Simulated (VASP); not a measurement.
## Shielding tensors and field gradients of BAsO4

Aim: NMR shielding tensors and field gradients of BAsO4. The cell has space group I-4. The start is a cell from a database of measured crystal structures.

Program: VASP 6.6.1. Level of theory: LDA; plane waves and PAW (As, O, B), in the first sound run; inputs show where later runs differ. Results are calculated unless marked as measured.

The database entry behind the starting cell is an old determination (1934), so it need not match the best structure at ambient conditions.

**1. The starting structure**

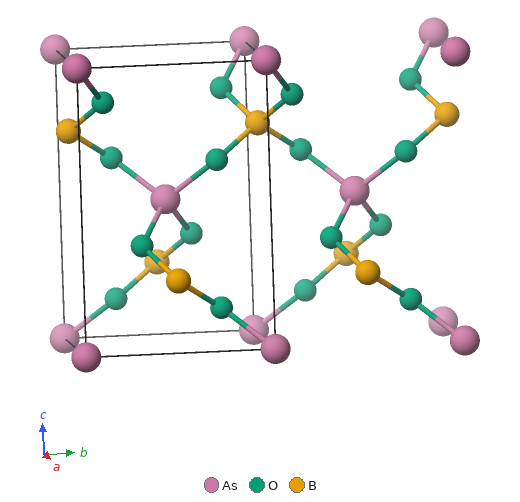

Start, viewed slightly off an axis; arsenic pink, oxygen teal, boron orange. 1×2×1 cells are drawn. This picture shows the conventional cell, with its axes. Bonds to atoms that aren't drawn are left out. Some periodic images of atoms are drawn too.

Coordinates:

```cif
data_structure
_symmetry_space_group_name_H-M 'I-4'
_symmetry_Int_Tables_number 82
_cell_length_a 4.4580
_cell_length_b 4.4580
_cell_length_c 6.7960
_cell_angle_alpha 90.000
_cell_angle_beta 90.000
_cell_angle_gamma 90.000
_cell_volume 135.06
loop_
_atom_site_label
_atom_site_type_symbol
_atom_site_symmetry_multiplicity
_atom_site_Wyckoff_symbol
_atom_site_fract_x
_atom_site_fract_y
_atom_site_fract_z
_atom_site_occupancy
As1 As 2 a 0.00000 0.00000 0.00000 1
O1 O 8 g 0.24000 0.66000 0.36000 1
B1 B 2 c 0.00000 0.50000 0.25000 1
```

**2. Ground state**

A ground-state run shows first whether the cell has a gap, which the response steps need; its size sets how fine their mesh has to be.

Contents of INCAR:

```
SYSTEM = BAsO4
PREC = Accurate
ENCUT = 520
EDIFF = 1E-07
NELM = 100
ISMEAR = 0
SIGMA = 0.01
LREAL = .FALSE.
ALGO = Normal
GGA = CA
NBANDS = 22
LORBIT = 11
LWAVE = .FALSE.
LCHARG = .FALSE.
KPAR = 2
```

Contents of POSCAR:

```
BAsO4
1.0
   -2.2290000000      2.2290000000      3.3980000000
    2.2290000000     -2.2290000000      3.3980000000
    2.2290000000      2.2290000000     -3.3980000000
As O B
1 4 1
Direct
    0.0000000000      0.0000000000      0.0000000000
    0.0200000000      0.6000000000      0.9000000000
    0.8800000000      0.9800000000      0.5800000000
    0.7000000000      0.1200000000      0.1000000000
    0.4000000000      0.3000000000      0.4200000000
    0.7500000000      0.2500000000      0.5000000000
```

Contents of KPOINTS:

```
Automatic mesh
0
Gamma
6 6 6
0 0 0
```

Potentials, in the order of the species: As, O and B (PBE family, release 64).

Started as:

```console
$ mpirun -np 2 vasp_std
```

The log of the run:

```text
[banner, memory and clock lines left out]
running    2 mpi-ranks, on    1 nodes
 distrk:  each k-point on    1 cores,    2 groups
 distr:  one band on    1 cores,    1 groups

 POSCAR found type information on POSCAR AsO B
 POSCAR found :  3 types and       6 ions
|                                                                             |
|               ----> ADVICE to this user running VASP <----                  |
|                                                                             |
|     You enforced a specific xc type in the INCAR file but a different       |
|     [... a line on the potential file left out ...]
|     I HOPE YOU KNOW WHAT YOU ARE DOING!                                     |
|                                                                             |

 LDA part: xc-table for (Slater(with rela. corr.)+CA(PZ))
 , standard interpolation
 POSCAR, INCAR and KPOINTS ok, starting setup
 FFT: planning ... GRIDC
 FFT: planning ... GRID_SOFT
 FFT: planning ... GRID
 WAVECAR not read
 entering main loop
       N       E                     dE             d eps       ncg     rms          rms(c)
DAV:   1     0.177522544063E+03    0.17752E+03   -0.17684E+04  1584   0.138E+03
DAV:   2    -0.403149108239E+02   -0.21784E+03   -0.20854E+03  2144   0.306E+02
DAV:   3    -0.506332783533E+02   -0.10318E+02   -0.10264E+02  2004   0.698E+01
DAV:   4    -0.507319663565E+02   -0.98688E-01   -0.98646E-01  1926   0.759E+00
DAV:   5    -0.507333402920E+02   -0.13739E-02   -0.13738E-02  1992   0.880E-01    0.156E+01
DAV:   6    -0.458401315633E+02    0.48932E+01   -0.15327E+01  1968   0.273E+01    0.595E+00
DAV:   7    -0.457275720363E+02    0.11256E+00   -0.72913E-01  2016   0.575E+00    0.308E+00
DAV:   8    -0.456541494076E+02    0.73423E-01   -0.87216E-02  1968   0.244E+00    0.400E-01
DAV:   9    -0.456511279980E+02    0.30214E-02   -0.14656E-02  1986   0.827E-01    0.171E-01
DAV:  10    -0.456509821724E+02    0.14583E-03   -0.84313E-04  1968   0.238E-01    0.853E-02
DAV:  11    -0.456509864947E+02   -0.43223E-05   -0.11716E-04  1902   0.782E-02    0.319E-02
DAV:  12    -0.456509896373E+02   -0.31425E-05   -0.13065E-05  1992   0.257E-02    0.397E-03
DAV:  13    -0.456509897480E+02   -0.11074E-06   -0.31602E-07  1762   0.467E-03    0.133E-03
DAV:  14    -0.456509897701E+02   -0.22088E-07   -0.78584E-08  1284   0.245E-03
   1 F= -.45650990E+02 E0= -.45650990E+02  d E =-.183391E-58
```

Wall time 56 s (2 MPI ranks of AMD EPYC 7R43, shared host); peak memory 0.32 GiB; 1.8 min of CPU time.

The logs omit lines about the potential files and the build; timing stands in the text.

From OUTCAR (step 2):

```text
ion  position               nearest neighbor table
   1  0.000  0.000  0.000-   4 1.66   2 1.66   5 1.66   3 1.66
   2  0.020  0.600  0.900-   6 1.49   1 1.66
   3  0.880  0.980  0.580-   6 1.49   1 1.66
   4  0.700  0.120  0.100-   6 1.49   1 1.66
   5  0.400  0.300  0.420-   6 1.49   1 1.66
   6  0.750  0.250  0.500-   4 1.49   2 1.49   5 1.49   3 1.49

  LATTYP: Found a body centered tetragonal cell.
 ALAT       =     4.4580000000
 C/A-ratio  =     1.5244504262

 Subroutine GETGRP returns: Found  4 space group operations
 (whereof  4 operations were pure point group operations)

The static configuration has the point symmetry S_4 .

 Found     36 irreducible k-points:

   k-points           NKPTS =     36   k-points in BZ     NKDIM =     36   number of bands    NBANDS=     22

   dimension x,y,z NGX =    36 NGY =   36 NGZ =   36
   dimension x,y,z NGXF=    72 NGYF=   72 NGZF=   72

   ENCUT  =  520.0 eV  38.22 Ry    6.18 a.u.   8.62  8.62  8.62*2*pi/ulx,y,z

   NELECT =      32.0000    total number of electrons

 k-points in reciprocal lattice and weights: Automatic mesh
   0.00000000  0.00000000  0.00000000       0.005
   0.16666667  0.00000000  0.00000000       0.037
   0.33333333 -0.00000000  0.00000000       0.037
   0.50000000 -0.00000000  0.00000000       0.019
   0.16666667  0.16666667  0.00000000       0.037
   0.33333333  0.16666667  0.00000000       0.037
  -0.16666667 -0.33333333 -0.00000000       0.037
   0.50000000  0.16666667  0.00000000       0.037
  -0.16666667  0.50000000  0.00000000       0.037
[...]
-0.33333333 -0.33333333  0.33333333       0.009
   0.50000000  0.50000000  0.50000000       0.005

 average (electrostatic) potential at core
       1 -53.8431       2 -73.2049       3 -73.2049       4 -73.2049       5 -73.2049
       6 -31.3087

 E-fermi :   0.2429

 k-point     1 :       0.0000    0.0000    0.0000
  band No.  band energies     occupation
    ...
     12      -0.8204      2.00000
     13      -0.8204      2.00000
     14      -0.4196      2.00000
     15      -0.3142      2.00000
     16      -0.3142      2.00000
     17       5.1553      0.00000
     18       8.0417      0.00000
     19       9.9350      0.00000
     20       9.9350      0.00000
     21      10.5193      0.00000
    ...

 k-point     2 :       0.1667    0.0000    0.0000
  band No.  band energies     occupation
    ...
     12      -1.1701      2.00000
     13      -0.8053      2.00000
     14      -0.5939      2.00000
     15      -0.3802      2.00000
     16      -0.2185      2.00000
     17       5.5758      0.00000
     18       8.2883      0.00000
     19       9.5108      0.00000
     20       9.7735      0.00000
     21      10.7553      0.00000
    ...

 k-point     3 :       0.3333   -0.0000    0.0000
  band No.  band energies     occupation
    ...
     12      -1.4058      2.00000
     13      -0.9450      2.00000
     14      -0.6553      2.00000
     15      -0.3879      2.00000
     16       0.0190      2.00000
     17       6.2101      0.00000
     18       8.6522      0.00000
     19       9.1903      0.00000
     20       9.6454      0.00000
     21      11.0446      0.00000
    ...

  Total        1.5390310      1.5390310      2.1227095      0.0000000      0.0000000     -0.0000000
  in kB       36.5135818     36.5135818     50.3613827      0.0000000      0.0000000     -0.0000000
  external PRESSURE =      41.1295154 kB  Pullay stress =       0.0000000 kB

  energy-cutoff  :      520.00
  volume of cell :       67.53
      direct lattice vectors                 reciprocal lattice vectors
    -2.229000000  2.229000000  3.398000000     0.000000000  0.224315837  0.147145380
     2.229000000 -2.229000000  3.398000000     0.224315837  0.000000000  0.147145380
     2.229000000  2.229000000 -3.398000000     0.224315837  0.224315837  0.000000000

 POSITION                                       TOTAL-FORCE (eV/Angst)
 -----------------------------------------------------------------------------------
      0.00000      0.00000      0.00000         0.000000     -0.000000     -0.000000
      3.29892      0.71328     -0.95144        -1.946312      0.239799     -0.721146
      1.51572      1.06992      4.34944        -0.239799     -1.946312      0.721146
     -1.06992      1.51572      2.44656         1.946312     -0.239799     -0.721146
      0.71328      1.15908      0.95144         0.239799      1.946312      0.721146
      0.00000      2.22900      1.69900         0.000000     -0.000000     -0.000000
 -----------------------------------------------------------------------------------
    total drift:                               -0.000002     -0.000000     -0.000001

  FREE ENERGIE OF THE ION-ELECTRON SYSTEM (eV)
  ---------------------------------------------------
  free  energy   TOTEN  =       -45.6509897701 eV

  energy  without entropy=      -45.6509897701  energy(sigma->0) =      -45.65098977

 total charge
# of ion       s       p       d       tot
------------------------------------------
    1        1.085   1.547   0.491   3.123
    2        1.554   3.578   0.000   5.132
    3        1.554   3.578   0.000   5.132
    4        1.554   3.578   0.000   5.132
    5        1.554   3.578   0.000   5.132
    6        0.630   1.276   0.000   1.906
--------------------------------------------------
tot          7.930  17.138   0.491  25.559

[... 3 further parts left out ...]
```

The gap is read on the k-mesh alone, so it is an upper bound where the band edges lie off the mesh. The PAW data sets were made with PBE, though LDA sets exist; this is a small mismatch.

Numbers from this step:

| Quantity | Value |
| --- | --- |
| free energy (TOTEN) | -45.65 eV |
| Fermi energy | 0.2429 eV |
| pressure | 4.113 GPa |
| gap on the k-mesh | 5.025 eV |
| least direct gap on the k-mesh | 5.470 eV |

The cell has a gap of 5.02 eV on this mesh and a pressure of +4.1 GPa, which holds the misfit of the given cell and coordinates with this functional, and any error of cutoff, mesh and data sets. Spin-orbit coupling is left out, which can shift or reorder these edges. Forces of up to 2.1 eV/Å remain in these settings, which points to faulty coordinates in the entry.

(Part 1 of 3 ends here.)

[Lines on the potential files, build, host, timing and source positions are cut from VASP's logs without a mark.]

[Logs are printed without paths, hosts, clocks, repeated set-up lines and the standing remarks that a program may print on its own settings, such as how far it seeks lower states.]

[Hosts, paths, dates, database ids (printed as entryN), source tags and the programs' standing remarks are cut or masked in the printed files.]
